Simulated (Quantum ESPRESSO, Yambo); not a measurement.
## CaF2 (Fluorite): G0W0 in Yambo against the bands

How does the gap of CaF2 (Fluorite) converge in the bands?

Program: Yambo 5.3.0. Level of theory: PBE and many-body steps on it, plane waves. Results are calculated unless marked as measured.

### 1. Starting point

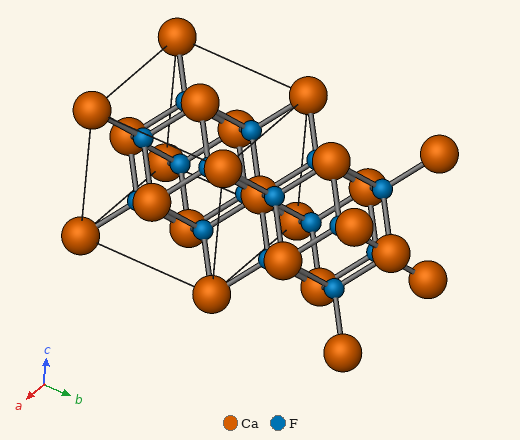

The cell as given, from a free direction (calcium orange, fluorine blue). 1×2×1 cells are drawn. This picture shows the conventional cell, with its axes. Some periodic images of atoms are drawn too.

Structure file:

```xyz
3
Lattice="0.0000 2.7310 2.7310 2.7310 0.0000 2.7310 2.7310 2.7310 0.0000" Properties=species:S:1:pos:R:3 pbc="T T T"
Ca    0.0000    0.0000    0.0000
F     1.3655    1.3655    1.3655
F     4.0965    4.0965    4.0965
```

The cell and positions come from the Crystallography Open Database and are kept as given unless a step says otherwise.

### 2. 39 bands

This step: Yambo 5.3.0; G0W0 on PBE, plane waves, norm-conserving pseudopotentials.

Now the one-shot GW correction: screening in the RPA, then the self-energy of the levels asked for.

The input, gw1.in:

```
HF_and_locXC
gw0
dyson
ppa
em1d
rim_cut
RandQpts= 1000000
RandGvec= 1 RL
EXXRLvcs= 72 Ry
VXCRLvcs= 288 Ry
Chimod= "HARTREE"
% BndsRnXp
 1 | 39 |
%
NGsBlkXp= 15.5 Ry
% LongDrXp
 1 | 1 | 1 |
%
% GbndRnge
 1 | 39 |
%
DysSolver= "n"
ExtendOut
PPAPntXp= 27.21138 eV
% QPkrange
 7 | 7 | 11 | 14 |
 1 | 1 | 11 | 14 |
%
```

Command:

```bash
> OMP_NUM_THREADS=1 mpirun -n 4 yambo -F gw1.in -J gw1 -C gw1 > gw1.log
```

The log of the run:

```text
 Yambo, version 5.3.0

 [02] CORE Variables Setup
 =========================

  [... cell, symmetries and grids as in the set-up ...]

  [02.05] Energies & Occupations
  ==============================

  [X] === General ===
  [X] Electronic Temperature                        :  0.000000  0.000000 [eV K]
  [X] Bosonic    Temperature                        :  0.000000  0.000000 [eV K]
  [X] Finite Temperature mode                       : no
  [X] El. density                                   :  0.58914E+24 [cm-3]
  [X] Fermi Level                                   :  3.395697 [eV]

  [X] === Gaps and Widths ===
  [X] Conduction Band Min                           :  7.332238 [eV]
  [X] Valence Band Max                              :  0.000000 [eV]
  [X] Filled Bands                                  :  12
  [X] Empty Bands                                   :    13   492
  [X] Direct Gap                                    :  7.584991 [eV]
  [X] Direct Gap localized at k                     :  1
  [X] Indirect Gap                                  :  7.332238 [eV]
  [X] Indirect Gap between kpts                     :   7   1
  [X] Last valence band width                       :  0.829785 [eV]
  [X] 1st conduction band width                     :  2.070350 [eV]

 [03] Transferred momenta grid and indexing
 ==========================================

 IBZ Q-points                                      :   8
 BZ  Q-points                                      :   64

 K/Q-points units:
 rlu = crystal or reduced units; cc = cartesian coordinates; iku = interal k-units

 Q [1]          [rlu]:  0.000000  0.000000  0.000000
 Q [2]          [rlu]:  0.45732E-17  0.45732E-17  0.25000
 Q [3]          [rlu]: -0.91463E-17 -0.91463E-17 -0.50000
 Q [4]          [rlu]:  0.17148E-17  0.25000      0.25000
 Q [5]          [rlu]:  0.35773E-17  0.25000      0.50000
 Q [6]          [rlu]: -0.91463E-17  0.25000     -0.25000
 Q [7]          [rlu]: -0.34296E-17 -0.50000     -0.50000
 Q [8]          [rlu]:  0.250000 -0.500000 -0.250000

 [04] Coloumb potential Random Integration (RIM)
 ===============================================

  [04.01] RIM initialization
  ==========================

  * Diagonal components only detected *

  8 x (sBL volume)        :  0.112787 [a.u.]
  sBZ random points       :  1000000
  Points outside the sBZ  :   7968281
  RL volume               :  0.902294 [a.u.]
  Integrated volume       :  0.905885 [a.u.]

  [04.02] RIM integrals
  =====================

  Gamma point sphere radius             :  0.087640 [a.u.]
  Points outside the sphere             :   800476
  [Int_sBZ(q=0) 1/q^2]*(Vol_sBZ)^(-1/3) =:  7.776341
                                 should be <:  7.795600

  Summary of Coulomb integrals for non-metallic bands |Q|[au] RIM/Bare

  Q [1] 0.100000E-4 0.997530 * Q [2] 0.263591 1.070250
  Q [4] 0.304368 1.068537 * Q [6] 0.430442 1.029264
  Q [5] 0.504738 1.023645 * Q [3] 0.527181 1.020007
  Q [7] 0.608736 1.016961 * Q [8] 0.680588 1.014075

 [05] Dipoles
 ============

  [05.01] Setup: observables and procedures
  =========================================

 [06] Dynamic Dielectric Matrix (PPA)
 ====================================

 [WR./gw1//ndb.pp]---------------------------------------------------------------
  Brillouin Zone Q/K grids (IBZ/BZ)                :    8   64    8   64
  RL vectors                                       :   3527 [WF]
  Coulomb cutoff potential                         : none
  Electronic Temperature                           :  0.000000 [K]
  Bosonic    Temperature                           :  0.000000 [K]
  PPA    diel. fun.  energies                      : Perdew, Burke & Ernzerhof(X)+Perdew, Burke & Ernzerhof(C)
  wavefunctions                                    : Perdew, Burke & Ernzerhof(X)+Perdew, Burke & Ernzerhof(C)
  Global Gauge                                     : length
  X matrix size                                    :   331
  X band range                                     :    1   39
  X e/h energy range                               : -1.000000 -1.000000 [eV]
  X Time ordering                                  : R
  X Hxc Kernel                                     : HARTREE
  X Drude frequency                                :  0.000000  0.000000
  X poles                                          :  100.0000 [o/o]
  RL vectors in the sum                            :   3527
  [r,Vnl] included                                 : yes
  Field direction                                  :  0.577350E-5  0.577350E-5  0.577350E-5
  BZ energy Double Grid                            : no
  BZ energy DbGd points                            : 0
  BZ Q point size factor                           : -1.000000
  X Optical Averaged directions                    : none

 [07] Local Exchange-Correlation + Non-Local Fock
 ================================================

 [VXC] Plane waves :  22659
 [EXS] Plane waves :  2837

 QP @ state[ 1 ] K range:  1  1
 QP @ state[ 1 ] b range:  11  14
 QP @ state[ 2 ] K range:   7   7
 QP @ state[ 2 ] b range:  11  14

 [xc] Functional : Perdew, Burke & Ernzerhof(X)+Perdew, Burke & Ernzerhof(C)
 [xc] LIBXC used to calculate xc functional
  PP Number of Atomic Species                      :  2
  NLCC RL compoments                               :  22659
  PP Number of Atomic Species                      :  2
  NLCC RL compoments                               :  22659

 [xc] E_xc :  -14.53482 [Ha]
      E_xc :  -29.06964 [Ry]

  Local XC kind (lXC) : Perdew, Burke & Ernzerhof(X)+Perdew, Burke & Ernzerhof(C)
  Non-Local XC kind (nlXC) : Hartree-Fock

  Corrections @ K [1] :  [eV]
 <11|nlXC|11> = -30.27454 -0.52298E-17 <11|lXC|11> = -22.74376  0.18882E-15
 <12|nlXC|12> = -30.27452  0.44836E-17 <12|lXC|12> = -22.74376  0.37763E-15
 <13|nlXC|13> = -5.124454 -0.13344E-17 <13|lXC|13> = -9.285602 -0.18882E-15
 <14|nlXC|14> = -7.273026  0.10362E-17 <14|lXC|14> = -14.76295 -0.18882E-15

  Corrections @ K [7] :  [eV]
 <11|nlXC|11> = -30.05484  0.84532E-17 <11|lXC|11> = -22.57272  0.47204E-16
 <12|nlXC|12> = -30.68654 -0.10487E-16 <12|lXC|12> = -23.18222  0.18882E-15
 <13|nlXC|13> = -7.394849 -0.82610E-18 <13|lXC|13> = -13.31172 -0.11801E-16
 <14|nlXC|14> = -8.417166  0.10435E-17 <14|lXC|14> = -15.90136 -0.94408E-16

 [08] Dyson equation: Newton solver
 ==================================

  [08.01] G0W0 (W PPA)
  ====================

  [  GW  ] Bands range     :    1   39
  [GW/PPA] G damping       :  0.100000 [eV]

  QP @ state[ 1 ] K range:  1  1
  QP @ state[ 1 ] b range:  11  14
  QP @ state[ 2 ] K range:   7   7
  QP @ state[ 2 ] b range:  11  14

   Sc/G bands                                       :    1   39
   Sc/G damping                                     :  0.100000 ev
   Sc bands terminator                              : no
   Sx RL components                                 :  2837

   QP @ state[ 1 ] K range                          :  1  1
   QP @ state[ 1 ] b range                          :  11  14
   QP @ state[ 2 ] K range                          :   7   7
   QP @ state[ 2 ] b range                          :  11  14
   GF energies kind                                 : Perdew, Burke & Ernzerhof(X)+Perdew, Burke & Ernzerhof(C)
   GF WF`s kind                                     : Perdew, Burke & Ernzerhof(X)+Perdew, Burke & Ernzerhof(C)
   Xs energies kind                                 : Perdew, Burke & Ernzerhof(X)+Perdew, Burke & Ernzerhof(C)
   Xs WF`s kind                                     : Perdew, Burke & Ernzerhof(X)+Perdew, Burke & Ernzerhof(C)

 [11] Game Over & Game summary
```

Elapsed: 39 s, on 4 MPI ranks of Arm Neoverse V1, shared host; peak memory 1.4 GiB.

Numbers from this step:

```yaml
g0w0_gap_on_the_points_computed: 10.30 eV
starting_gap_on_the_mesh: 7.332 eV
k_of_the_valence_top: 0, -0.5, -0.5
k_of_the_conduction_bottom: 0, 0, 0
least_direct_g0w0_gap_on_the_computed_points: 10.64 eV
z_at_the_valence_top: 0.8111
z_at_the_conduction_bottom: 0.8918
```

The gap on the mesh goes from 7.33 eV to 10.30 eV, a correction of +2.97 eV.

### 3. 72 bands

gw2.in, as its differences from gw1.in of step 2:

```diff
@@ -12,3 +12,3 @@
 % BndsRnXp
- 1 | 39 |
+ 1 | 72 |
 %
@@ -19,3 +19,3 @@
 % GbndRnge
- 1 | 39 |
+ 1 | 72 |
 %
```

Command:

```bash
> OMP_NUM_THREADS=1 mpirun -n 4 yambo -F gw2.in -J gw2 -C gw2 > gw2.log
```

The log of the run:

```text
 Yambo, version 5.3.0

 [02] CORE Variables Setup
 =========================

  [... cell, symmetries and grids as in the set-up ...]

  [02.05] Energies & Occupations
  ==============================

  [X] === General ===
  [X] Electronic Temperature                        :  0.000000  0.000000 [eV K]
  [X] Bosonic    Temperature                        :  0.000000  0.000000 [eV K]
  [X] Finite Temperature mode                       : no
  [X] El. density                                   :  0.58914E+24 [cm-3]
  [X] Fermi Level                                   :  3.395697 [eV]

  [X] === Gaps and Widths ===
  [X] Conduction Band Min                           :  7.332238 [eV]
  [X] Valence Band Max                              :  0.000000 [eV]
  [X] Filled Bands                                  :  12
  [X] Empty Bands                                   :    13   492
  [X] Direct Gap                                    :  7.584991 [eV]
  [X] Direct Gap localized at k                     :  1
  [X] Indirect Gap                                  :  7.332238 [eV]
  [X] Indirect Gap between kpts                     :   7   1
  [X] Last valence band width                       :  0.829785 [eV]
  [X] 1st conduction band width                     :  2.070350 [eV]

 [03] Transferred momenta grid and indexing
 ==========================================

 IBZ Q-points                                      :   8
 BZ  Q-points                                      :   64

 K/Q-points units:
 rlu = crystal or reduced units; cc = cartesian coordinates; iku = interal k-units

 Q [1]          [rlu]:  0.000000  0.000000  0.000000
 Q [2]          [rlu]:  0.45732E-17  0.45732E-17  0.25000
 Q [3]          [rlu]: -0.91463E-17 -0.91463E-17 -0.50000
[...]
NLCC RL compoments                               :  22659
  PP Number of Atomic Species                      :  2
  NLCC RL compoments                               :  22659

 [xc] E_xc :  -14.53482 [Ha]
      E_xc :  -29.06964 [Ry]

  Local XC kind (lXC) : Perdew, Burke & Ernzerhof(X)+Perdew, Burke & Ernzerhof(C)
  Non-Local XC kind (nlXC) : Hartree-Fock

  Corrections @ K [1] :  [eV]
 <11|nlXC|11> = -30.27454 -0.52298E-17 <11|lXC|11> = -22.74376  0.18882E-15
 <12|nlXC|12> = -30.27452  0.44836E-17 <12|lXC|12> = -22.74376  0.37763E-15
 <13|nlXC|13> = -5.124454 -0.13344E-17 <13|lXC|13> = -9.285602 -0.18882E-15
[...]
Corrections @ K [7] :  [eV]
[...]
<13|nlXC|13> = -7.394849 -0.82610E-18 <13|lXC|13> = -13.31172 -0.11801E-16
 <14|nlXC|14> = -8.417166  0.10435E-17 <14|lXC|14> = -15.90136 -0.94408E-16

 [08] Dyson equation: Newton solver
 ==================================

  [08.01] G0W0 (W PPA)
  ====================

  [  GW  ] Bands range     :    1   72
  [GW/PPA] G damping       :  0.100000 [eV]

  QP @ state[ 1 ] K range:  1  1
  QP @ state[ 1 ] b range:  11  14
  QP @ state[ 2 ] K range:   7   7
  QP @ state[ 2 ] b range:  11  14

   Sc/G bands                                       :    1   72
   Sc/G damping                                     :  0.100000 ev
   Sc bands terminator                              : no
   Sx RL components                                 :  2837

   QP @ state[ 1 ] K range                          :  1  1
   QP @ state[ 1 ] b range                          :  11  14
   QP @ state[ 2 ] K range                          :   7   7
   QP @ state[ 2 ] b range                          :  11  14
   GF energies kind                                 : Perdew, Burke & Ernzerhof(X)+Perdew, Burke & Ernzerhof(C)
   GF WF`s kind                                     : Perdew, Burke & Ernzerhof(X)+Perdew, Burke & Ernzerhof(C)
   Xs energies kind                                 : Perdew, Burke & Ernzerhof(X)+Perdew, Burke & Ernzerhof(C)
   Xs WF`s kind                                     : Perdew, Burke & Ernzerhof(X)+Perdew, Burke & Ernzerhof(C)

 [11] Game Over & Game summary
```

It took 71 s on 4 MPI ranks; peak memory 1.4 GiB.

This step gave:

| Item | Value |
| --- | --- |
| G0W0 gap on the points computed | 10.21 eV |
| starting gap on the mesh | 7.332 eV |
| k of the valence top | 0, -0.5, -0.5 |
| k of the conduction bottom | 0, 0, 0 |
| least direct G0W0 gap on the computed points | 10.54 eV |
| Z at the valence top | 0.8141 |
| Z at the conduction bottom | 0.8903 |

Against the run before, the gap moves by −0.097 eV.

### 4. 133 bands

gw3.in, as its differences from gw2.in of step 3:

```diff
@@ -12,3 +12,3 @@
 % BndsRnXp
- 1 | 72 |
+ 1 | 133 |
 %
@@ -19,3 +19,3 @@
 % GbndRnge
- 1 | 72 |
+ 1 | 133 |
 %
```

Command:

```bash
> OMP_NUM_THREADS=1 mpirun -n 4 yambo -F gw3.in -J gw3 -C gw3 > gw3.log
```

The log of the run:

```text
 Yambo, version 5.3.0

 [02] CORE Variables Setup
 =========================

  [... cell, symmetries and grids as in the set-up ...]

  [02.05] Energies & Occupations
  ==============================

  [X] === General ===
  [X] Electronic Temperature                        :  0.000000  0.000000 [eV K]
  [X] Bosonic    Temperature                        :  0.000000  0.000000 [eV K]
  [X] Finite Temperature mode                       : no
  [X] El. density                                   :  0.58914E+24 [cm-3]
[...]
QP @ state[ 1 ] b range                          :  11  14
   QP @ state[ 2 ] K range                          :   7   7
   QP @ state[ 2 ] b range                          :  11  14
   GF energies kind                                 : Perdew, Burke & Ernzerhof(X)+Perdew, Burke & Ernzerhof(C)
   GF WF`s kind                                     : Perdew, Burke & Ernzerhof(X)+Perdew, Burke & Ernzerhof(C)
   Xs energies kind                                 : Perdew, Burke & Ernzerhof(X)+Perdew, Burke & Ernzerhof(C)
   Xs WF`s kind                                     : Perdew, Burke & Ernzerhof(X)+Perdew, Burke & Ernzerhof(C)

 [11] Game Over & Game summary
```

Wall time 2.2 min (4 MPI ranks); peak memory 1.4 GiB.

Numbers from this step:

```
G0W0 gap on the points computed              : 10.28 eV
starting gap on the mesh                     : 7.332 eV
k of the valence top                         : 0, -0.5, -0.5
k of the conduction bottom                   : 0, 0, 0
least direct G0W0 gap on the computed points : 10.60 eV
```

Against the run before, the gap moves by +0.070 eV.

[end of part 1 of 2]

[Paths, hosts, dates, memory and timing lines, banners, echoed tables and standing remarks are left out of the program output.]

[Logs are printed without paths, hosts, clocks, repeated set-up lines and the standing remarks that a program may print on its own settings, such as how far it seeks lower states.]

[Runs of the session that timed out or met a known fault of the program may be left out.]

[Hosts, paths, dates, database ids (printed as entryN), source tags and the programs' standing remarks are cut or masked in the printed files.]

[This study's Quantum ESPRESSO runs used version 7.5.]
